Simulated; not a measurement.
**Run report: W3N3, geometry relaxation**

W3N3, multiplicity 4, computed with UKS r2SCAN-D4/def2-SVP.

The geometry: r2SCAN-D4/def2-SVP start. Figures and captions count atoms from 1; the log counts them from 0 in places.

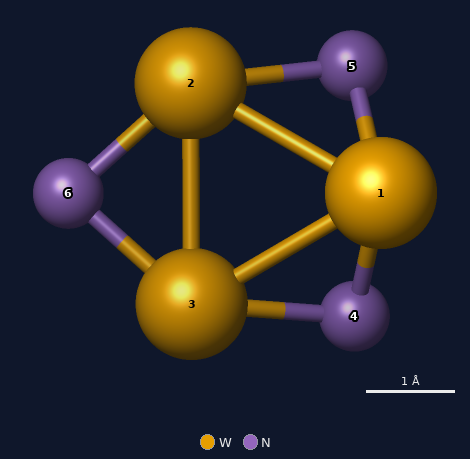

Figure 1. The starting structure (ball-and-stick view, seen at a tilt; atoms are numbered from 1 in the order of the input). Sticks mark near contacts. Bond lengths as drawn: N–W 1.84 to 1.94 Å and W–W 2.52 to 2.58 Å.

## Input file
```yaml
crystal:
  periodic: [false, false, false]
  atoms:
    - {symbol: W, position_ang: [0.613434, -1.320601, 0.624214]}
    - {symbol: W, position_ang: [0.839238, 1.190812, 0.136323]}
    - {symbol: W, position_ang: [-1.456915, 0.150833, 0.153325]}
    - {symbol: N, position_ang: [-0.855023, -1.586250, -0.451791]}
    - {symbol: N, position_ang: [1.746708, -0.391865, -0.498291]}
    - {symbol: N, position_ang: [-0.887452, 1.957072, 0.036211]}
basis:
  gaussian: {orbitals: def2-SVP}
magnetization: {spin_polarized: true, initial_magnetization: 3}
hamiltonian: {xc: r2scan, dispersion: d4}
scf: {lower_state_search: "off"}
output: {orbitals: {seedname: orbitals}}
relax: {f_tol: 0.02, max_steps: 100}
```

Launch command:
```bash
dft run in.yaml --threads 4 --pin off --events-out ev --progress --plain --max-ram 4787MiB
```

## Output
```
Functional definition: r2SCAN
  name "r2SCAN"
  cite "Furness, Kaplan, Ning, Perdew & Sun, J. Phys. Chem. Lett. 11, 8208 (2020) doi:10.1021/acs.jpclett.0c02405"
  cite "Furness, Kaplan, Ning, Perdew & Sun, J. Phys. Chem. Lett. 11, 9248 (2020) doi:10.1021/acs.jpclett.0c03077"
  parent r2scan
  parameter k0 = 0.174
  parameter k1 = 0.065
  parameter a1 = 4.9479
  exchange = r2scan_x(k0 = k0, k1 = k1, a1 = a1)
  correlation = r2scan_c
these checks for a lower state are left out or cut short: stability, starts, cluster_reference, orbital_swaps, neighbouring_geometries, increment
1437 factors; their error is unknown
mean field evaluation 1: about -9908.0505 eV, gradient 8.7e1 eV
mean field evaluation 2: about -9525.6140 eV, gradient 2.4e2 eV
mean field evaluation 4: about -9785.8879 eV, gradient 1.6e2 eV
mean field evaluation 8: about -9941.6831 eV, gradient 5.0e-1 eV
mean field evaluation 16: about -9941.6094 eV, gradient 3.4e-6 eV
mean field -9941.60936997 eV, -365.3474056814 hartree, gradient 3.4e-6 eV, S^2 3.909998; 0 other end points of the search recorded, 0 dependent functions left out
the calculation of the forces begins
reference -9941.60940010 eV, -365.3474067886 hartree; 33, 30 occupied and 105, 108 virtual orbitals, 1437 factors
relax step   1: F+E_penalty+E_count = -9941.68370790 eV  Δ(F+E_penalty+E_count) = +0.000e0 eV  max|allowed force component| = 1.456e0 eV/Å  Δτ_max = 0.0000 Å  (64 SCF iters, accepted)
these checks for a lower state are left out or cut short: stability, starts, cluster_reference, orbital_swaps, neighbouring_geometries, increment
1437 factors; their error is unknown
mean field -9941.78830396 eV, -365.3539813845 hartree, gradient 2.7e-6 eV, S^2 3.877263; 0 other end points of the search recorded, 0 dependent functions left out
the calculation of the forces begins
reference -9941.78833423 eV, -365.3539824967 hartree; 33, 30 occupied and 105, 108 virtual orbitals, 1437 factors
relax step   2: F+E_penalty+E_count = -9941.86267320 eV  Δ(F+E_penalty+E_count) = -1.790e-1 eV  max|allowed force component| = 9.893e-1 eV/Å  Δτ_max = 0.1286 Å  (56 SCF iters, accepted)
these checks for a lower state are left out or cut short: stability, starts, cluster_reference, orbital_swaps, neighbouring_geometries, increment
1437 factors; their error is unknown
mean field evaluation 32: about -9941.8292 eV, gradient 2.6e-3 eV
mean field -9941.82917960 eV, -365.3554835364 hartree, gradient 2.8e-6 eV, S^2 3.865186; 0 other end points of the search recorded, 0 dependent functions left out
the calculation of the forces begins
reference -9941.82920983 eV, -365.3554846475 hartree; 33, 30 occupied and 105, 108 virtual orbitals, 1437 factors
relax step   3: F+E_penalty+E_count = -9941.90372819 eV  Δ(F+E_penalty+E_count) = -4.105e-2 eV  max|allowed force component| = 5.141e-1 eV/Å  Δτ_max = 0.0334 Å  (54 SCF iters, accepted)
these checks for a lower state are left out or cut short: stability, starts, cluster_reference, orbital_swaps, neighbouring_geometries, increment
1437 factors; their error is unknown
mean field -9941.85049700 eV, -365.3562669365 hartree, gradient 3.2e-6 eV, S^2 3.845764; 0 other end points of the search recorded, 0 dependent functions left out
the calculation of the forces begins
reference -9941.85052714 eV, -365.3562680441 hartree; 33, 30 occupied and 105, 108 virtual orbitals, 1437 factors
relax step   4: F+E_penalty+E_count = -9941.92534495 eV  Δ(F+E_penalty+E_count) = -2.162e-2 eV  max|allowed force component| = 9.100e-2 eV/Å  Δτ_max = 0.0529 Å  (54 SCF iters, accepted)
these checks for a lower state are left out or cut short: stability, starts, cluster_reference, orbital_swaps, neighbouring_geometries, increment
1437 factors; their error is unknown
mean field -9941.82171849 eV, -365.3552093456 hartree, gradient 5.9e-6 eV, S^2 3.847933; 0 other end points of the search recorded, 0 dependent functions left out
the calculation of the forces begins
reference -9941.82174873 eV, -365.3552104569 hartree; 33, 30 occupied and 105, 108 virtual orbitals, 1437 factors
relax step   5: F+E_penalty+E_count = -9941.89655814 eV  Δ(F+E_penalty+E_count) = +2.879e-2 eV  max|allowed force component| = 5.609e-1 eV/Å  Δτ_max = 0.0597 Å  (51 SCF iters, rejected (line search))
these checks for a lower state are left out or cut short: stability, starts, cluster_reference, orbital_swaps, neighbouring_geometries, increment
1437 factors; their error is unknown
mean field evaluation 64: about -9941.8519 eV, gradient 3.1e-4 eV
mean field -9941.85185853 eV, -365.3563169719 hartree, gradient 3.7e-6 eV, S^2 3.843661; 0 other end points of the search recorded, 0 dependent functions left out
the calculation of the forces begins
reference -9941.85188869 eV, -365.3563180799 hartree; 33, 30 occupied and 105, 108 virtual orbitals, 1437 factors
relax step   6: F+E_penalty+E_count = -9941.92673835 eV  Δ(F+E_penalty+E_count) = -1.393e-3 eV  max|allowed force component| = 3.376e-2 eV/Å  Δτ_max = 0.0187 Å  (48 SCF iters, accepted)
these checks for a lower state are left out or cut short: stability, starts, cluster_reference, orbital_swaps, neighbouring_geometries, increment
1437 factors; their error is unknown
mean field -9941.85194072 eV, -365.3563199920 hartree, gradient 2.9e-6 eV, S^2 3.843634; 0 other end points of the search recorded, 0 dependent functions left out
the calculation of the forces begins
reference -9941.85197086 eV, -365.3563211000 hartree; 33, 30 occupied and 105, 108 virtual orbitals, 1437 factors
relax step   7: F+E_penalty+E_count = -9941.92683230 eV  Δ(F+E_penalty+E_count) = -9.395e-5 eV  max|allowed force component| = 8.832e-3 eV/Å  Δτ_max = 0.0021 Å  (52 SCF iters, accepted)
```

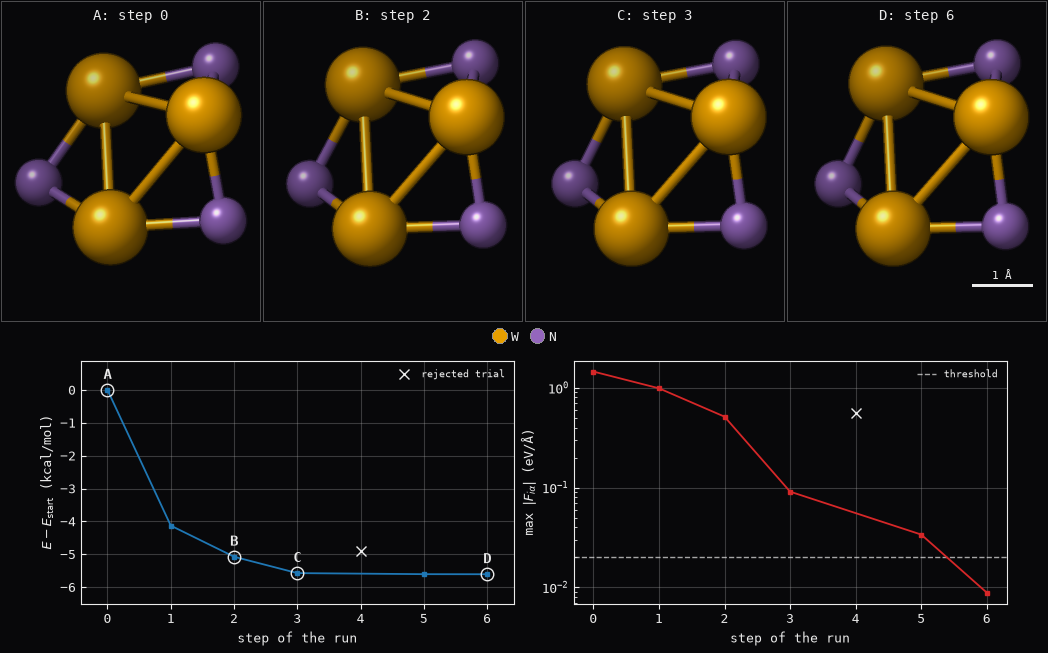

Figure 2. Frames of the relaxation (ball-and-stick view, seen at a tilt) above the curves, on which the letters mark them (the first geometry is step 0 here and step 1 in the log).

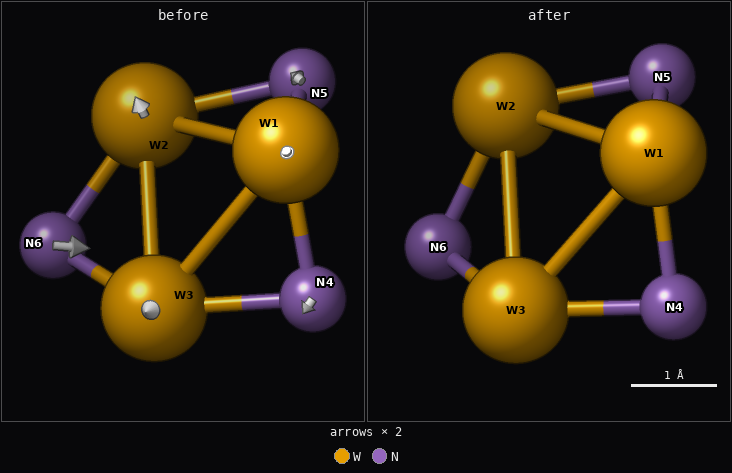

Figure 3. Before (left) and after (right) the relaxation, at one scale (ball-and-stick view, seen at a tilt). The white arrows give the displacements, magnified 2 times. Over 6 geometry steps the energy falls by 5.61 kcal/mol. Largest force component: 1.5 eV/Å at the start, 0.0088 eV/Å at the end. The line search rejected the trial step at point 4 (counted from 0) and went back. The atom that moves furthest after the best rigid fit is N6 (0.23 Å). Largest moves by element: N 0.23 Å, W 0.15 Å. Distances before and after: W2–W3 2.521 → 2.685 Å, W3–N4 1.935 → 1.894 Å, W2–N5 1.932 → 1.893 Å, W1–N4 1.840 → 1.870 Å. Among the angles that change: N4–W3–N6 137.9° → 126.4°, W2–N6–W3 83.4° → 91.1°, W1–W2–N6 109.0° → 102.3°. (Atoms are counted from 1 in the order of the input.)

```
Total energy: -9941.92686245 eV, -365.3590733148 hartree
Atom 0 at     0.600515    -1.301745     0.545956 Å, force     0.003858    -0.006841     0.001958 eV/Å
Atom 1 at     0.921520     1.222385     0.249986 Å, force     0.005087     0.006472    -0.000900 eV/Å
Atom 2 at    -1.521016     0.107651     0.281988 Å, force    -0.008832     0.001451    -0.001264 eV/Å
Atom 3 at    -0.960263    -1.544571    -0.455856 Å, force     0.002110     0.003083    -0.000093 eV/Å
Atom 4 at     1.785351    -0.290043    -0.491393 Å, force    -0.004250     0.000671    -0.000139 eV/Å
Atom 5 at    -0.826117     1.806324    -0.130689 Å, force     0.002027    -0.004836     0.000438 eV/Å
Dipole moment:     0.089330    -0.178475     0.598889 e Å
Checks for a lower state left out: stability, starts, cluster_reference, orbital_swaps, neighbouring_geometries, increment
```

## Trajectory as extended XYZ (Å, eV, eV/Å), 7 frames, from step=1 to step=7
```
6
Properties=species:S:1:pos:R:3:forces:R:3 step=1 energy=-9941.68371
W     0.6134   -1.3206    0.6242   -0.0709   0.3003  -0.2078
W     0.8392    1.1908    0.1363    1.4562   0.5530   0.4795
W    -1.4569    0.1508    0.1533   -1.1586  -0.6606   0.4649
N    -0.8550   -1.5862   -0.4518   -0.2536  -0.0104  -0.1359
N     1.7467   -0.3919   -0.4983    0.1256   0.0121  -0.0842
N    -0.8875    1.9571    0.0362   -0.0986  -0.1943  -0.5166
6
Properties=species:S:1:pos:R:3:forces:R:3 step=2 energy=-9941.86267
W     0.5919   -1.2807    0.5624    0.1379  -0.1954   0.3171
W     0.9228    1.2286    0.2133   -0.6627  -0.2868  -0.2975
W    -1.5274    0.1115    0.2367    0.6128   0.3393  -0.2555
N    -0.9202   -1.5897   -0.4547   -0.4607   0.4683   0.0123
N     1.7903   -0.3481   -0.4968   -0.0887   0.6639   0.0779
N    -0.8574    1.8785   -0.0610    0.4614  -0.9893   0.1457
6
Properties=species:S:1:pos:R:3:forces:R:3 step=3 energy=-9941.90373
W     0.5981   -1.2951    0.5538    0.0794  -0.1149   0.2776
W     0.9103    1.2214    0.2251   -0.1333  -0.1104  -0.1657
W    -1.5150    0.1161    0.2548    0.1700   0.0339  -0.1573
N    -0.9330   -1.5728   -0.4543   -0.2807   0.2994  -0.0323
N     1.7898   -0.3294   -0.4916   -0.0741   0.4061  -0.0066
N    -0.8503    1.8598   -0.0877    0.2387  -0.5141   0.0842
6
Properties=species:S:1:pos:R:3:forces:R:3 step=4 energy=-9941.92534
W     0.5992   -1.2983    0.5552    0.0002  -0.0228   0.0029
W     0.9174    1.2217    0.2401    0.0584  -0.0474  -0.0005
W    -1.5178    0.1105    0.2725   -0.0132  -0.0910   0.0002
N    -0.9476   -1.5490   -0.4592   -0.0625   0.0445   0.0239
N     1.7806   -0.3031   -0.4939    0.0192   0.0824   0.0114
N    -0.8319    1.8183   -0.1147   -0.0020   0.0343  -0.0379
6
Properties=species:S:1:pos:R:3:forces:R:3 step=5 energy=-9941.89656 accepted=F
W     0.6058   -1.3136    0.4979    0.0879  -0.1829   0.5609
W     0.9070    1.2179    0.2722    0.4946   0.2494  -0.0724
W    -1.5086    0.1165    0.3022   -0.5040  -0.2190  -0.0602
N    -0.9933   -1.5528   -0.4344   -0.0055   0.1120  -0.2656
N     1.8134   -0.2699   -0.4721   -0.0825   0.0664  -0.2643
N    -0.8244    1.8019   -0.1657    0.0096  -0.0259   0.1016
6
Properties=species:S:1:pos:R:3:forces:R:3 step=6 energy=-9941.92674
W     0.5999   -1.3004    0.5452    0.0128  -0.0338   0.0242
W     0.9210    1.2222    0.2488    0.0198   0.0147  -0.0027
W    -1.5207    0.1080    0.2814   -0.0227  -0.0094  -0.0059
N    -0.9604   -1.5460   -0.4557   -0.0007   0.0171  -0.0041
N     1.7870   -0.2911   -0.4908   -0.0105   0.0115  -0.0090
N    -0.8268    1.8075   -0.1291    0.0014  -0.0002  -0.0025
6
Properties=species:S:1:pos:R:3:forces:R:3 step=7 energy=-9941.92683
W     0.6005   -1.3017    0.5460    0.0039  -0.0068   0.0020
W     0.9215    1.2224    0.2500    0.0051   0.0065  -0.0009
W    -1.5210    0.1077    0.2820   -0.0088   0.0015  -0.0013
N    -0.9603   -1.5446   -0.4559    0.0021   0.0031  -0.0001
N     1.7854   -0.2900   -0.4914   -0.0043   0.0007  -0.0001
N    -0.8261    1.8063   -0.1307    0.0020  -0.0048   0.0004
```

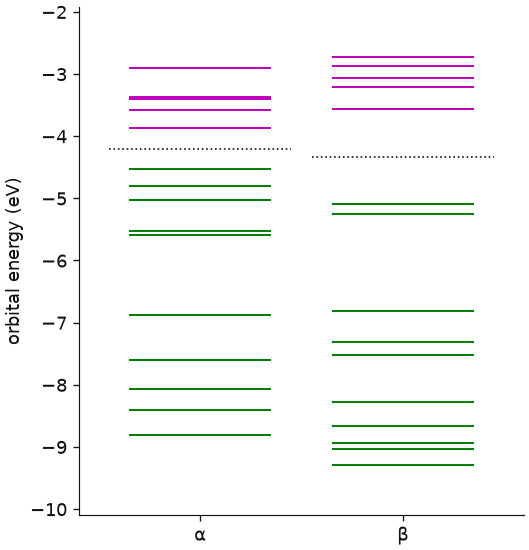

Figure 4. Orbital energies near the frontier for α and β spins; the dotted line parts filled from empty levels, and levels within 0.02 eV of each other stand side by side. α: highest filled −4.53 eV, lowest empty −3.87 eV, 0.66 eV apart; β: highest filled −5.10 eV, lowest empty −3.57 eV, 1.53 eV apart.

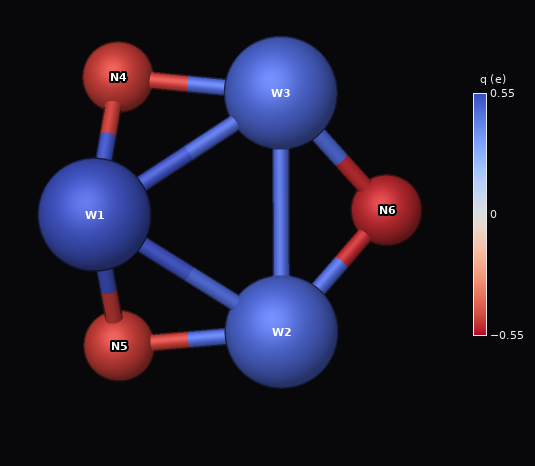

Figure 5. Mulliken charges, as the colour of each atom (ball-and-stick view, seen on its broad side; atoms are numbered from 1 in the order of the input; Mulliken charges depend strongly on the basis). By element: W +0.47 to +0.52 and N −0.51 to −0.48 e.

## Summary

| quantity | value |
| --- | --- |
| outcome | converged |
| total energy | −9941.9269 eV |
| mean-field energy | −9941.8520 eV |
| dispersion energy | −0.0749 eV |
| ⟨S²⟩ | 3.844 |
| HOMO (either spin) | −4.53 eV |
| LUMO (either spin) | −3.87 eV |
| largest force (length of the vector) at the end | 0.009 eV/Å |
| dipole moment | 3.03 D |
| hardware | 4 threads of Arm Neoverse V1, 23 GiB of memory available, shared host |
| wall time | 65 s (CPU time 4.2 min) |
| peak memory | 0.25 GiB |
